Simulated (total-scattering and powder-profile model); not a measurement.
# Reading crystallite size from peak widths: Al₃Ni₂

Al₃Ni₂, trigonal, space group P3̄m1 (No. 164); a = 3.994 Å and c = 4.881 Å (computed by DFT). The lines were simulated for neutrons of 1.909 Å with everything equal but the crystallites: large ones, ones of 30 nm and 20 nm, and ones with a microstrain of 0.4 %. The left panel shows the shape that the simulation gives one line, without its neighbours; the right one shows the widths of all lines.

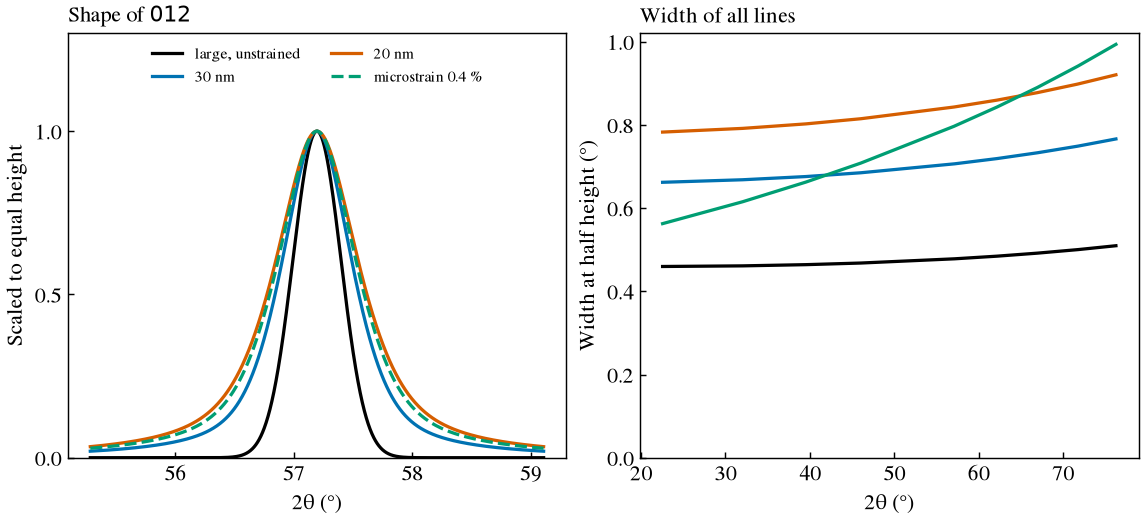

(012) at 57.2° is 0.478° wide for large, unstrained crystallites, which is the instrument's share, and 0.843° for crystallites of 20 nm. Scherrer's formula D = 0.9λ/(β cos θ), with the difference of 0.365° as β, gives 31 nm against the 20 nm put in; the two widths don't simply add, since the instrument's part is Gaussian and that of the size Lorentzian. Microstrain, a spread of the lattice constants, broadens lines by 4ε tan θ and so acts most at high angles (0.563° to 0.994° wide over this range at 0.4 %), while the size broadens them by 1/cos θ, nearly evenly at low angles. That difference tells the two apart. The run says nothing on whether this crystal structure is the stable one.
